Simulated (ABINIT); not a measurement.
# Quasiparticle gap of H (Cmce) in ABINIT, part 3 of 3

How does a plane-wave GW calculation on H (Cmce) run from the first input to the gap?

ABINIT 10.8.3.22 (patched build); PBEsol and many-body steps on it, plane waves. Known limits of the many-body steps: not at the basis limit; coarse k mesh.

So far. Step 3 (Bands along the symmetry lines): The gap is 9.148 eV, as in the run before at this level. Step 4 (Empty states on the mesh, 4×4×2 mesh, 33 bands): On this mesh the gap is 9.148 eV.

## Step 5: Screening, 4×4×2 mesh, 29 bands, screening to 98 eV

The RPA dielectric matrix is built and inverted for each q.

This step: RPA screening on PBEsol, plane waves, norm-conserving pseudopotentials.

run.abi reads:

```
acell 3*1.0 Angstrom
rprim 
  2.623481379900 -2.566904816800 0.000000000000
  2.623481379900 2.566904816800 0.000000000000
  0.000000000000 0.000000000000 4.141818000000
ntypat 1
znucl 1
natom 4
typat 1 1 1 1
xred 
  0.953295630000 0.046704370000 0.068508890000
  0.453295630000 0.546704370000 0.431491110000
  0.546704370000 0.453295630000 0.568508890000
  0.046704370000 0.953295630000 0.931491110000
pp_dirpath "pseudos"
pseudos "H.upf"
ecut 32
ngkpt 4 4 2
nshiftk 1
shiftk 0 0 0
kptopt 1
chksymbreak 0
istwfk *1
occopt 1
irdwfk 1
optdriver 3
nband 29
ecuteps 3.6
inclvkb 2
awtr 1
symchi 1
indata_prefix "in"
outdata_prefix "out"
tmpdata_prefix "tmp"
```

Launch:

```console
$ abinit run.abi > log
```

Numbers of over 12 decimals in the logs are rounded to 6 here.

Output:

```text
.Version 10.8.3.22 of ABINIT. v10.8.2 released Aug 2026.

 Symmetries : space group Cm c a (# 64); Bravais oC (1-face-center ortho.)
[... echo of the input left out ...]
== DATASET  1 ==================================================================
-   mpi_nproc: 1, omp_nthreads: -1 (-1 if OMP is not activated)

--- !DatasetInfo
iteration_state: {dtset: 1, }
dimensions: {natom: 4, nkpt: 14, mband: 29, nsppol: 1, nspinor: 1, nspden: 1, mpw: 3296, }
cutoff_energies: {ecut:  32.0, pawecutdg:  -1.0, }
electrons: {nelect:   4.00000000E+00, charge:   0.00000000E+00, occopt:   1.00000000E+00, tsmear:   1.00000000E-02, }

 SCREENING: Calculation of the susceptibility and dielectric matrices

 Based on a program developped by R.W. Godby, V. Olevano, G. Onida, and L. Reining.
 Incorporated in ABINIT by V. Olevano, G.-M. Rignanese, and M. Torrent.
.Using double precision arithmetic ; gwpc =  8

[... cell and pseudopotentials left out ...]
--------------------------------------------------------------------------------

 ==== K-mesh for the wavefunctions ====
 Number of points in the irreducible wedge :    14
[... list of points left out ...]
 Together with  8 symmetry operations and time-reversal symmetry
 yields    32 points in the full Brillouin Zone.

 ==== Q-mesh for the screening function ====
 Number of points in the irreducible wedge :    14
[... list of points left out ...]
 Together with  8 symmetry operations and time-reversal symmetry
 yields    32 points in the full Brillouin Zone.

 setmesh: FFT mesh size selected  =    30x   30x   32
          total number of points  =        28800

 vcoul_init : cutoff-mode = AUXILIARY_FUNCTION
 q-points for optical limit:   1
     1)      0.000010    0.000020    0.000030

- screening: taking advantage of time-reversal symmetry
- Maximum band index for partially occupied states nbvw = 2
- Remaining bands to be divided among processors   nbcw = 27
- Number of bands treated by each node ~27

 Number of electrons calculated from density =    4.0000; Expected =    4.0000
 average of density, n =  0.010626
 r_s =    2.8218
 omega_plasma =    9.9434 [eV]

 calculating chi0 at frequencies [eV] :
  1    0.000000E+00    0.000000E+00
  2    0.000000E+00    9.943354E+00

--------------------------------------------------------------------------------
  q-point number  1        q = ( 0.000000, 0.000000, 0.000000) [r.l.u.]
--------------------------------------------------------------------------------
[... chi0 elements left out ...]
 For q-point:  0.000010 0.000020 0.000030
  dielectric constant =   1.3814
  dielectric constant without local fields =   1.5004

  Average fulfillment of the sum rule on Im[epsilon] for q-point    1 :     67.52  [%]
[... wings left out ...]
  q-point number  2        q = ( 0.250000, 0.000000, 0.000000) [r.l.u.]
--------------------------------------------------------------------------------
[... chi0 elements left out ...]
  Average fulfillment of the sum rule on Im[epsilon] for q-point    2 :     84.34  [%]

 [... 12 further q-points ...]
```

It took 14 s on 1 MPI rank of Intel Xeon Platinum 8259CL at 2.50GHz (Skylake/Cascade Lake), shared host; peak memory 0.26 GiB.

This step gave:

```
ε∞ with local fields, on this mesh, along the program's q direction : 1.381
the same without local fields                                       : 1.500
plasma frequency                                                    : 9.943 eV
plane waves in the screening matrix                                 : 123
```

Local fields lower ε∞ by 8 %. On a Γ-centred mesh this coarse the value itself is usually too large, while a short band sum pulls it down.

## Step 6: Self-energy, 4×4×2 mesh, 29 bands, screening to 98 eV

The self-energy is evaluated for the states that the input lists, and the levels follow from it, in one-shot runs by the linearised quasiparticle equation.

This step: G0W0 on PBEsol, plane waves, norm-conserving pseudopotentials.

run.abi, as its differences from that of step 5:

```diff
@@ -25,8 +25,17 @@
 irdwfk 1
-optdriver 3
+optdriver 4
 nband 29
+gwcalctyp 0
+ecutsigx 32
+symsigma 1
+nkptgw 2
+kptgw 
+  0.0000000000 0.0000000000 0.0000000000
+  0.5000000000 0.0000000000 0.5000000000
+bdgw 
+  1 4
+  1 4
 ecuteps 3.6
-inclvkb 2
-awtr 1
-symchi 1
+irdscr 1
+ppmodel 1
 indata_prefix "in"
```

Launch:

```console
$ abinit run.abi > log
```

Output:

```text
.Version 10.8.3.22 of ABINIT. v10.8.2 released Aug 2026.

 Symmetries : space group Cm c a (# 64); Bravais oC (1-face-center ortho.)
[... echo of the input left out ...]
== DATASET  1 ==================================================================
-   mpi_nproc: 1, omp_nthreads: -1 (-1 if OMP is not activated)

--- !DatasetInfo
iteration_state: {dtset: 1, }
dimensions: {natom: 4, nkpt: 14, mband: 29, nsppol: 1, nspinor: 1, nspden: 1, mpw: 3296, }
cutoff_energies: {ecut:  32.0, pawecutdg:  -1.0, }
electrons: {nelect:   4.00000000E+00, charge:   0.00000000E+00, occopt:   1.00000000E+00, tsmear:   1.00000000E-02, }

 SIGMA: Calculation of the GW corrections

 Based on a program developped by R.W. Godby, V. Olevano, G. Onida, and L. Reining.
 Incorporated in ABINIT by V. Olevano, G.-M. Rignanese, and M. Torrent.
.Using double precision arithmetic ; gwpc =  8

[... cell and pseudopotentials left out ...]
--------------------------------------------------------------------------------

 ==== K-mesh for the wavefunctions ====
 Number of points in the irreducible wedge :    14
[... list of points left out ...]
 Together with  8 symmetry operations and time-reversal symmetry
 yields    32 points in the full Brillouin Zone.

 ==== Q-mesh for screening function ====
 Number of points in the irreducible wedge :    14
[... list of points left out ...]
 Together with  8 symmetry operations and time-reversal symmetry
 yields    32 points in the full Brillouin Zone.

 vcoul_init : cutoff-mode = AUXILIARY_FUNCTION
 q-points for optical limit:   1
     1)      0.000010    0.000020    0.000030
 setmesh: FFT mesh size selected  =    36x   36x   40
          total number of points  =        51840

 Number of electrons calculated from density =    4.0000; Expected =    4.0000
 average of density, n =  0.010626
 r_s =    2.8218
 omega_plasma =    9.9434 [eV]

 === KS Band Gaps ===
  >>>> For spin  1
   Minimum direct gap =   9.7715 [eV], located at k-point      :   0.5000  0.0000  0.5000
   Fundamental gap    =   9.1479 [eV], Top of valence bands at :   0.0000  0.0000  0.0000
                                       Bottom of conduction at :   0.5000  0.0000  0.5000
 SIGMA fundamental parameters:
 PLASMON POLE MODEL  1
 number of plane-waves for SigmaX                 3251
 number of plane-waves for SigmaC and W            123
 number of plane-waves for wavefunctions          3251
 number of bands                                    29
 number of independent spin polarizations            1
 number of spinorial components                      1
 number of k-points in IBZ                          14
 number of q-points in IBZ                          14
 number of symmetry operations                       8
 number of k-points in BZ                           32
 number of q-points in BZ                           32
 number of frequencies for dSigma/dE                 9
 frequency step for dSigma/dE [eV]                0.25
 number of omega for Sigma on real axis              0
 max omega for Sigma on real axis  [eV]           0.00
 zcut for avoiding poles [eV]                     0.10

 EPSILON^-1 parameters (SCR file):
 dimension of the eps^-1 matrix on file            123
 dimension of the eps^-1 matrix used               123
 number of plane-waves for wavefunctions          3251
 number of bands                                    29
 number of q-points in IBZ                          14
 number of frequencies                               2
 number of real frequencies                          1
 number of imag frequencies                          1

 matrix elements of self-energy operator (all in [eV])

 Perturbative Calculation

--- !SelfEnergy_ee
iteration_state: {dtset: 1, }
kpoint     : [   0.000,    0.000,    0.000, ]
spin       : 1
KS_gap     :   11.299
QP_gap     :   17.634
Delta_QP_KS:    6.335
data: !SigmaeeData |
     Band     E0 <VxcDFT>   SigX SigC(E0)      Z dSigC/dE  Sig(E)    E-E0       E
        1 -10.164 -10.554 -16.615   1.313   0.859  -0.164 -14.633  -4.079 -14.243
        2  -8.345 -12.528 -18.089   1.263   0.863  -0.158 -16.238  -3.710 -12.056
        3   2.953  -6.473  -2.230  -1.369   0.913  -0.095  -3.847   2.625   5.579
        4   4.260  -6.867  -3.237  -1.395   0.907  -0.103  -4.840   2.026   6.286

--- !SelfEnergy_ee
iteration_state: {dtset: 1, }
kpoint     : [   0.500,    0.000,    0.500, ]
spin       : 1
KS_gap     :    9.771
QP_gap     :   15.623
Delta_QP_KS:    5.851
data: !SigmaeeData |
     Band     E0 <VxcDFT>   SigX SigC(E0)      Z dSigC/dE  Sig(E)    E-E0       E
        1  -8.969 -11.881 -17.638   1.286   0.862  -0.161 -15.732  -3.851 -12.820
        2  -8.969 -11.881 -17.638   1.286   0.862  -0.161 -15.732  -3.851 -12.820
        3   0.802  -5.191  -1.695  -1.325   0.921  -0.085  -3.191   2.000   2.802
        4   0.802  -5.191  -1.695  -1.325   0.921  -0.085  -3.191   2.000   2.802

== END DATASET(S) ==============================================================
================================================================================

 -outvars: echo values of variables after computation  --------
           etotal      0.0000000000E+00
            nband          29
             nkpt          14
          spgroup          64
 [... the other variables as echoed above ...]

 Calculation completed.
```

It took 7.3 s on 1 MPI rank; peak memory 0.27 GiB.

Numbers from this step:

* G0W0 gap on the points computed: 14.86 eV
* starting gap on the mesh: 9.148 eV
* k of the valence top: 0, 0, 0
* k of the conduction bottom: 0.5, 0, 0.5
* Z at the valence top: 0.863
* Z at the conduction bottom: 0.921
* least direct G0W0 gap on the computed points: 15.62 eV

The gap on the mesh goes from 9.15 eV to 14.86 eV, a correction of +5.71 eV.

Limits: finite bands, cutoff and mesh; coarse k mesh. v1 is the top filled band, c1 the lowest empty one. Levels before and after the correction, in eV, zero at the valence-band top of each column:

```
           conduction bottom  valence top
Kohn-Sham               9.15         0.00
     G0W0              14.86         0.00
```

```
                       level  energy (eV)
Kohn-Sham               Γ v2       -1.819
Kohn-Sham               Γ v1        0.000
Kohn-Sham               Γ c1       11.299
Kohn-Sham               Γ c2       12.605
Kohn-Sham  (0.5 0 0.5) v2-v1       -0.623
Kohn-Sham  (0.5 0 0.5) c1-c2        9.148
     G0W0               Γ v2       -2.187
     G0W0               Γ v1        0.000
     G0W0               Γ c1       17.635
     G0W0               Γ c2       18.342
     G0W0  (0.5 0 0.5) v2-v1       -0.764
     G0W0  (0.5 0 0.5) c1-c2       14.858
```

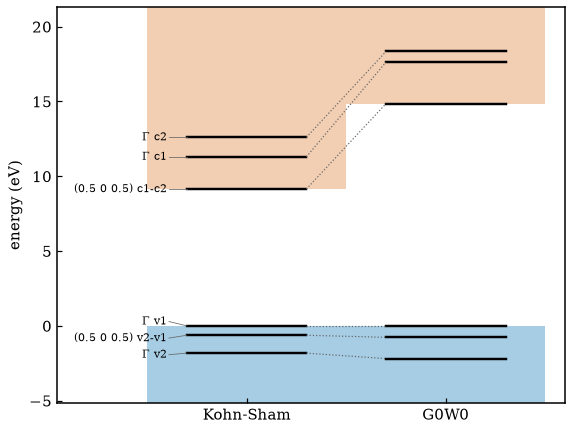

Levels before and after the correction. Shaded: valence and conduction bands.

## Step 7: Where the time went

Times are wall times on 1 MPI rank of Intel Xeon Platinum 8259CL at 2.50GHz (Skylake/Cascade Lake), shared host, good to a factor of about two.

```
                          step   time  share  memory (GiB)
                  ground state   32 s   33 %          0.09
bands along the symmetry lines   25 s   25 %           0.1
      empty states on the mesh   20 s   20 %          0.08
                     screening   14 s   15 %          0.26
                   self-energy  7.3 s    7 %          0.27
```

## Step 8: Results

| Item | Value |
| --- | --- |
| PBEsol gap | 9.15 eV, indirect |
| G0W0 gap on the mesh | 14.86 eV |
| GW settings | 4×4×2 mesh, 29 bands, screening to 98 eV, Godby-Needs plasmon pole |
| known limits | not at the basis limit; coarse k mesh |

**Reading.** G0W0 moves the gap on the mesh from 9.15 eV to 14.86 eV (+5.71 eV), with Z of 0.86 and 0.92 at the edges. Local fields lower the RPA ε∞ on this mesh from 1.50 to 1.38; a Γ-centred mesh this coarse tends to raise both, most where the direct gap is narrow, while a short band sum lowers them. Only 2 of the mesh's irreducible points were corrected, so a valley elsewhere could overtake. Bands and cutoff are finite, so the gap is not at the basis limit. The miss can reach some tenths of an eV and take either sign; the mesh is an error of its own. In the G0W0 run levels were corrected at 2 k points alone, so a gap called «on the mesh» is the least over those, and an edge elsewhere would be missed. The 4×4×2 mesh is coarse for this cell, which bears on the long-range parts of exchange and screening.

[Paths, hosts, dates, memory and timing lines, banners, echoed tables and standing remarks are left out of the program output.]

[Logs are printed without paths, hosts, clocks, repeated set-up lines and the standing remarks that a program may print on its own settings, such as how far it seeks lower states.]

[Runs of the session that timed out or met a known fault of the program may be left out.]

[Hosts, paths, dates, database ids (printed as entryN), source tags and the programs' standing remarks are cut or masked in the printed files.]

[G0W0 gaps are taken among the corrected bands and points alone; a level outside them can change the order at an edge.]

[Where the unnamed code stands beside ABINIT at settings called matched, ABINIT's density can come from a denser mesh and the files from another edition; pairs whose starting gaps differed by over 0.03 eV were left out, so agreement reads better than it is.]
